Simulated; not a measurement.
# Preparing HfP2O7 (P-1) as a host crystal, part 2 of 4

Before any defect goes in: HfP2O7 (P-1) at rest, and how it screens a charge.

Plane-wave PAW DFT, PBEsol; relaxation of the host's cell and atoms; PAW set soft_1 (the session's first sound run).

So far: Set-up; Host cell relaxation.

**3. Dielectric tensors of the host**

The response to a uniform electric field gives the electronic dielectric tensor.

This step: plane-wave PAW DFPT, PBEsol; dielectric tensors, Born charges and zone-centre modes of the host; PAW set soft_1.

Contents of eps/input.yaml:

```yaml
crystal:
  lattice:
    - [5.0556727266, 0.0168718786, -0.0090945982]
    - [-1.8943901812, 6.8791093206, 0.0013844787]
    - [-0.6441564395, -0.4415716969, 8.4384748099]
  atoms:
    - { symbol: Hf, position: [0.0, 0.0, 0.0] }
    - { symbol: Hf, position: [0.5, 0.5, 0.5] }
    - { symbol: P, position: [0.492730518, 0.1324353774, 0.7600230662] }
    - { symbol: P, position: [0.1261746991, 0.7514171609, 0.6890951109] }
    - { symbol: P, position: [0.8738253009, 0.2485828391, 0.3109048891] }
    - { symbol: P, position: [0.507269482, 0.8675646226, 0.2399769338] }
    - { symbol: O, position: [0.3233474961, 0.1719154497, 0.892516095] }
    - { symbol: O, position: [0.0549113838, 0.7739413151, 0.8593386367] }
    - { symbol: O, position: [0.7352380014, 0.0586096202, 0.8228645361] }
    - { symbol: O, position: [0.3137435536, 0.6180124036, 0.6721901893] }
    - { symbol: O, position: [0.5807775012, 0.3048709923, 0.6575286773] }
    - { symbol: O, position: [0.2943593158, 0.9641362449, 0.6409344852] }
    - { symbol: O, position: [0.8716035558, 0.6933264262, 0.5718625111] }
    - { symbol: O, position: [0.1283964442, 0.3066735738, 0.4281374889] }
    - { symbol: O, position: [0.7056406842, 0.0358637551, 0.3590655148] }
    - { symbol: O, position: [0.4192224988, 0.6951290077, 0.3424713227] }
    - { symbol: O, position: [0.6862564464, 0.3819875964, 0.3278098107] }
    - { symbol: O, position: [0.2647619986, 0.9413903798, 0.1771354639] }
    - { symbol: O, position: [0.9450886162, 0.2260586849, 0.1406613633] }
    - { symbol: O, position: [0.6766525039, 0.8280845503, 0.107483905] }
basis:
  ecutwfc: 420
hamiltonian:
  xc: pbesol
  pseudopotentials: { kind: paw, paw: { folder: soft_1 }, xc_functional: pbe }
kpoints:
  mp_grid: { grid: [5, 4, 3] }
scf:
  occupations: { method: fixed }
  max_iter: 100
phonons:
  method: dfpt
  dielectric: true
  rigid_motions: translations
```

On the command line:

```
dft run input.yaml --threads 8 --pin off --max-ram 15073MiB --backend cpu --events-out ev --progress --plain --runs-dir out
```

Numbers of over 12 decimals in the logs are rounded to 6 here.

Output:

```text
[...]
Crystal: 20 atoms, lattice volume = 293.703 Å³
Basis set: ecut = 420 eV, 5739 PW (Γ), exchange–correlation on 72×96×120 points (8 copies of the dense FFT grid, shifted against one another)
Bands: 98, of which v1, the nominal top of the filled ones, is band 78 counted from 1 (77 counted from 0)
Symmetry: 2 space group operations
k-points: 31 of 60 (irreducible under 1 space group operation, time reversal used)
[...]
SCF iter   1: F=—  HF=-42050.139139 eV  |F-HF|=—  |Δ(HF+E_count)|=         —  Δρ=1.15e-1  dr2=8.22e1  ethr=3.10e-3  ⟨swp⟩=4.9  Hψ=11296  notcnv=0  defer=528
[...]
SCF iter  17: F=-42028.176782 eV  HF=-42028.176782 eV  |F-HF|=7.28e-11  |Δ(HF+E_count)|=  3.06e-10  Δρ=1.57e-7  dr2=5.28e-11  ethr=1.00e-12  ⟨swp⟩=8.1  Hψ=15936  notcnv=0
SCF 1 converged in 17 iterations: F = -42028.176782 eV  dr2 = 5.28e-11
[...]
NSCF: frozen V_eff on 6 k-points
[...]
DFPT response loops at q = (0, 0, 0) (fractional): preconditioner auto → none (the input reference at scf.mixing.eps_inf says where Resta's filter doesn't serve); β = 0.50; Anderson in place of MSR1
DFPT response loops at Γ: preconditioner auto → none (the input reference at scf.mixing.eps_inf says where Resta's filter doesn't serve); β = 0.50; Broyden in place of MSR1
SCF converged after 17 iterations
Free energy (F): -42028.176782 eV
[...]
Internal energy: -42028.176782 eV  (E = F + TS)
E sigma→0 (E₀):  -42028.176782 eV
Fermi energy:    2.969626 eV
[...]
--- Band table (eV; the first three rows and the last of 31) ---
[...]
[... further k-points left out ...]
--- Phonons (Γ-DFPT): 33 representative perturbations + reference (Σ response iterations 205) ---
  k mesh reduced under 1 symmetry operation, with k and −k counted as one. Each operation leaves every solved perturbation unchanged. A smaller set is not considered because the run solves the response to a homogeneous field
  ASR residual: 2.346e-4 → 0.000e0 eV/Å²; symmetrization residual: 5.490e-6 eV/Å²
  ASR residual per site (eV/Å²): 4.01e-5 2.93e-5 2.85e-5 4.55e-5 4.55e-5 2.85e-5 3.21e-5 1.81e-5 1.45e-4 9.25e-5 8.58e-6 2.35e-4 5.54e-5 5.54e-5 2.35e-4 8.58e-6 9.25e-5 1.45e-4 1.81e-5 3.21e-5
  Γ frequencies (cm⁻¹): 0.00 0.00 0.00 72.48 81.85 84.40 105.75 113.17 145.08 147.95 159.11 159.17 169.31 179.13 186.14 193.59 199.23 212.28 251.99 257.57 265.07 285.10 308.28 315.01 324.33 340.96 347.89 374.93 378.63 395.15 402.80 430.32 470.61 488.98 493.87 [...]
  ε∞ (high-frequency dielectric tensor):
        2.911502    -0.030198    -0.033937
       -0.030198     2.690586     0.035785
       -0.033937     0.035785     2.805608
  ε⁰ (static dielectric tensor: ions relaxed, cell fixed):
        8.123073    -0.164415    -0.066374
       -0.164415     6.938490     0.378705
       -0.066374     0.378705     7.382877
  ε⁰ − ε∞ (ionic part):
        5.211571    -0.134217    -0.032437
       -0.134217     4.247905     0.342920
       -0.032437     0.342920     4.577269
  softest optical mode at Γ: 72.48 cm⁻¹; the repairs (sum rule, projections) moved no ω² at Γ by more than (3.19 cm⁻¹)²
  Born effective charges Z* (e; rows j = field, columns β = displacement):
    site 0:
         6.00256   -0.16327    0.40303
        -0.46588    3.74283    0.02201
        -0.91327    0.31691    5.89861
    site 1:
         5.66114    0.44611   -0.79061
        -0.66142    5.95506   -0.13197
         0.82368    0.00378    5.09937
    site 2:
         4.15461   -0.38620    0.02957
         0.47563    4.05217   -0.69112
         0.14653   -0.96931    4.04657
    site 3:
         4.33749   -0.02362   -0.03623
         0.03264    3.77665    1.19150
        -0.37159    1.18314    3.77988
    site 4:
         4.33749   -0.02362   -0.03623
         0.03264    3.77665    1.19150
        -0.37159    1.18314    3.77988
    site 5:
         4.15461   -0.38620    0.02957
         0.47563    4.05217   -0.69112
         0.14653   -0.96931    4.04657
    site 6:
        -2.33886   -0.48319    1.04843
        -0.43172   -1.23030    0.39050
         1.09161    0.50678   -1.97424
    site 7:
        -1.44675    0.44162    0.70997
         0.42031   -1.51188   -0.97291
         0.88627   -1.06104   -2.66044
    site 8:
        -2.93811    0.73993   -1.33943
         0.45129   -1.10781    0.42125
        -1.14729    0.51772   -1.96602
    site 9:
        -2.57024    0.96151    0.93488
         1.05015   -1.70766   -0.76596
         0.84197   -0.70666   -1.59409
    site 10:
        -1.12465    0.21722   -0.13137
[...]
site 11:
[...]
site 12:
[...]
site 13:
[...]
site 14:
[...]
site 15:
[...]
site 16:
[...]
site 17:
[...]
site 18:
[...]
site 19:
[...]
Z* charge neutrality: 5.066e-5 e pre-enforcement
  k-mesh period / interband length: 25.3 Å / 1.11 Å = 22.85 at k = (0.0000, 0.0000, 0.0000), direct gap 5.583 eV — 14 or more, which is no proof of convergence
  optical modes at Γ without the LO–TO term, one row a degenerate level:
      ω (cm⁻¹)  modes    IR ((D/Å)²/amu)
[...]
optical modes at Γ + LO–TO along q̂ = [1.0000, 0.0000, 0.0000]:
      ω (cm⁻¹)  modes    IR ((D/Å)²/amu)
[...]
optical modes at Γ + LO–TO along q̂ = [0.0000, 1.0000, 0.0000]:
      ω (cm⁻¹)  modes    IR ((D/Å)²/amu)
[...]
optical modes at Γ + LO–TO along q̂ = [0.0000, 0.0000, 1.0000]:
      ω (cm⁻¹)  modes    IR ((D/Å)²/amu)
[...]
1020.94      1             3.7516
       1026.65      1             0.0000
       1052.04      1            51.4460
       1061.32      1             0.0000
       1068.22      1            79.1947
       1073.47      1            44.5138
       1078.40      1             0.0000
       1078.49      1            21.5246
       1084.17      1             0.0000
       1110.14      1             0.0000
       1216.04      1           139.6979
       1243.40      1             0.0000
```

The job ended after 15 min (8 threads of AMD EPYC 7B13 (Zen 3), shared host; peak memory 9.2 GiB; 1.8 h of CPU time).

The column dr2 measures how far the density is from self-consistency, as an energy; F and HF (Harris–Foulkes) agree once it is small.

Electronic dielectric tensor:

```
 2.91 -0.03 -0.03
-0.03  2.69  0.04
-0.03  0.04  2.81
```

Static dielectric tensor:

```
 8.12 -0.16 -0.07
-0.16  6.94  0.38
-0.07  0.38  7.38
```

The principal values of the electronic dielectric tensor are 2.68, 2.80 and 2.93. The principal values of the static dielectric tensor are 6.71, 7.57 and 8.17.

**4. Primitive cell on a dense mesh**

A dense mesh gives the host's converged energy, against which the supercell's sampling is tested.

This step: plane-wave PAW DFT, PBEsol; single point of the host's primitive cell on a dense mesh; PAW set soft_1.

dense/input.yaml, as its differences from eps/input.yaml of step 3:

```diff
@@ -28,2 +28,3 @@
   ecutwfc: 420
+  xc_grid: 2
 hamiltonian:
@@ -32,9 +33,5 @@
 kpoints:
-  mp_grid: { grid: [5, 4, 3] }
+  mp_grid: { grid: [6, 4, 4] }
 scf:
-  occupations: { method: fixed }
-  max_iter: 100
-phonons:
-  method: dfpt
-  dielectric: true
-  rigid_motions: translations
+  occupations: { method: fermi_dirac, width: 0.01 }
+  max_iter: 80
```

Output:

```text
[...]
Crystal: 20 atoms, lattice volume = 293.703 Å³
Basis set: ecut = 420 eV, 5739 PW (Γ), exchange–correlation on 72×96×120 points (8 copies of the dense FFT grid, shifted against one another)
Bands: 98, of which v1, the nominal top of the filled ones, is band 78 counted from 1 (77 counted from 0)
Symmetry: 2 space group operations
[...]
k-points: 52 of 96
[...]
SCF iter   1: F=—  HF=-42050.127789 eV  |F-HF|=—  |Δ(HF+E_count)|=         —  Δρ=1.15e-1  dr2=8.25e1  ethr=3.10e-3  ⟨swp⟩=6.9  Hψ=22007  notcnv=0  defer=189
[...]
SCF iter  12: F=-42028.176607 eV  HF=-42028.176607 eV  |F-HF|=4.46e-8  |Δ(HF+E_count)|=   3.73e-7  Δρ=7.06e-6  dr2=1.69e-7  ethr=1.88e-10  ⟨swp⟩=3.2  Hψ=12958  notcnv=0
SCF 1 converged in 12 iterations: F = -42028.176607 eV  dr2 = 1.69e-7
[...]
SCF converged after 12 iterations
Free energy (F): -42028.176607 eV
[...]
Internal energy: -42028.176607 eV  (E = F + TS)
E sigma→0 (E₀):  -42028.176607 eV
Fermi energy:    5.671315 eV
[...]
```

Run time: 11 s. Hardware: 8 threads; peak memory 2.1 GiB; 85 s of CPU time.

**5. Self-consistent run**

This step: plane-wave PAW DFT, PBEsol; single point of the defect-free supercell, a test of its k-points; PAW set soft_1.

System of this step: HfP2O7 (P-1). The cell holds 40 atoms: 4 Hf, 8 P and 28 O. Cell: a = 7.586 Å, b = 9.767 Å, c = 8.475 Å, α = 88.9°, β = 94.6°, γ = 70.0°.

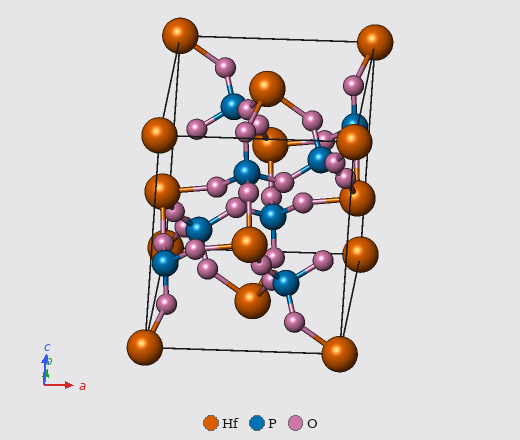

The cell of this step (hafnium orange, phosphorus blue, oxygen pink). Bonds to atoms that aren't drawn are left out. Some periodic images of atoms are drawn too.

Contents of pristine.sampling/input.yaml:

```yaml
crystal:
  lattice:
    - [3.1612825454, 6.8959811992, -0.0077101195]
    - [-6.9500629078, 6.862237442, 0.0104790769]
    - [-0.6441564395, -0.4415716969, 8.4384748099]
  atoms:
    - { symbol: Hf, position: [0.0, 0.0, 0.0] }
    - { symbol: Hf, position: [0.5, 0.5, 0.0] }
    - { symbol: Hf, position: [0.0, 0.5, 0.5] }
    - { symbol: Hf, position: [0.5, 0.0, 0.5] }
    - { symbol: P, position: [0.3125829477, 0.8198524297, 0.7600230662] }
    - { symbol: P, position: [0.8125829477, 0.3198524297, 0.7600230662] }
    - { symbol: P, position: [0.43879593, 0.3126212309, 0.6890951109] }
    - { symbol: P, position: [0.93879593, 0.8126212309, 0.6890951109] }
    - { symbol: P, position: [0.06120407, 0.1873787691, 0.3109048891] }
    - { symbol: P, position: [0.56120407, 0.6873787691, 0.3109048891] }
    - { symbol: P, position: [0.1874170523, 0.6801475703, 0.2399769338] }
    - { symbol: P, position: [0.6874170523, 0.1801475703, 0.2399769338] }
    - { symbol: O, position: [0.2476314729, 0.9242839768, 0.892516095] }
    - { symbol: O, position: [0.7476314729, 0.4242839768, 0.892516095] }
    - { symbol: O, position: [0.4144263494, 0.3595149656, 0.8593386367] }
    - { symbol: O, position: [0.9144263494, 0.8595149656, 0.8593386367] }
    - { symbol: O, position: [0.3969238108, 0.6616858094, 0.8228645361] }
    - { symbol: O, position: [0.8969238108, 0.1616858094, 0.8228645361] }
    - { symbol: O, position: [0.4658779786, 0.152134425, 0.6721901893] }
    - { symbol: O, position: [0.9658779786, 0.652134425, 0.6721901893] }
    - { symbol: O, position: [0.4428242468, 0.8620467455, 0.6575286773] }
    - { symbol: O, position: [0.9428242468, 0.3620467455, 0.6575286773] }
    - { symbol: O, position: [0.1292477803, 0.8348884645, 0.6409344852] }
    - { symbol: O, position: [0.6292477803, 0.3348884645, 0.6409344852] }
    - { symbol: O, position: [0.282464991, 0.4108614352, 0.5718625111] }
    - { symbol: O, position: [0.782464991, 0.9108614352, 0.5718625111] }
    - { symbol: O, position: [0.217535009, 0.0891385648, 0.4281374889] }
    - { symbol: O, position: [0.717535009, 0.5891385648, 0.4281374889] }
    - { symbol: O, position: [0.3707522197, 0.6651115355, 0.3590655148] }
    - { symbol: O, position: [0.8707522197, 0.1651115355, 0.3590655148] }
    - { symbol: O, position: [0.0571757532, 0.6379532545, 0.3424713227] }
    - { symbol: O, position: [0.5571757532, 0.1379532545, 0.3424713227] }
    - { symbol: O, position: [0.0341220214, 0.347865575, 0.3278098107] }
    - { symbol: O, position: [0.5341220214, 0.847865575, 0.3278098107] }
    - { symbol: O, position: [0.1030761892, 0.8383141906, 0.1771354639] }
    - { symbol: O, position: [0.6030761892, 0.3383141906, 0.1771354639] }
    - { symbol: O, position: [0.0855736506, 0.1404850344, 0.1406613633] }
    - { symbol: O, position: [0.5855736506, 0.6404850344, 0.1406613633] }
    - { symbol: O, position: [0.2523685271, 0.5757160232, 0.107483905] }
    - { symbol: O, position: [0.7523685271, 0.0757160232, 0.107483905] }
basis:
  ecutwfc: 420
  xc_grid: 2
hamiltonian:
  xc: pbesol
  pseudopotentials: { kind: paw, paw: { folder: soft_1 }, xc_functional: pbe }
kpoints:
  mp_grid: { grid: [1, 1, 1], shift: [0.25, 0.25, 0.25] }
scf:
  occupations: { method: fermi_dirac, width: 0.01 }
  max_iter: 80
```

Output:

```text
[...]
Crystal: 40 atoms, lattice volume = 587.405 Å³
Basis set: ecut = 420 eV, 11479 PW (Γ), exchange–correlation on 108×144×120 points (8 copies of the dense FFT grid, shifted against one another)
Bands: 196, of which v1, the nominal top of the filled ones, is band 156 counted from 1 (155 counted from 0)
Symmetry: 4 space group operations
[...]
k-points: 1
[...]
SCF iter   1: F=—  HF=-84100.141145 eV  |F-HF|=—  |Δ(HF+E_count)|=         —  Δρ=1.15e-1  dr2=1.64e2  ethr=3.10e-3  ⟨swp⟩=6.0  Hψ=807  notcnv=0  defer=14
[...]
SCF iter  12: F=-84056.326263 eV  HF=-84056.326263 eV  |F-HF|=1.26e-7  |Δ(HF+E_count)|=   5.09e-7  Δρ=6.81e-6  dr2=3.09e-7  ethr=1.88e-10  ⟨swp⟩=3.0  Hψ=494  notcnv=0
SCF 1 converged in 12 iterations: F = -84056.326263 eV  dr2 = 3.09e-7
[...]
SCF converged after 12 iterations
Free energy (F): -84056.326263 eV
[...]
Internal energy: -84056.326263 eV  (E = F + TS)
E sigma→0 (E₀):  -84056.326263 eV
Fermi energy:    5.740075 eV
[...]
```

Wall time 2.1 s (8 threads); peak memory 0.98 GiB.

This step gave:

```
energy over dense mesh : 6.74e-4 eV/atom
```

[end of part 2 of 4]

[Logs are printed without paths, hosts, clocks, repeated set-up lines and the standing remarks that a program may print on its own settings, such as how far it seeks lower states.]

[Hosts, paths, dates, database ids (printed as entryN), source tags and the programs' standing remarks are cut or masked in the printed files.]

[Runs of the host that timed out are not shown.]

[For some hosts the program warned that the k-mesh of the response run may be too coarse for force constants and the static dielectric constant; such warnings are not always shown.]
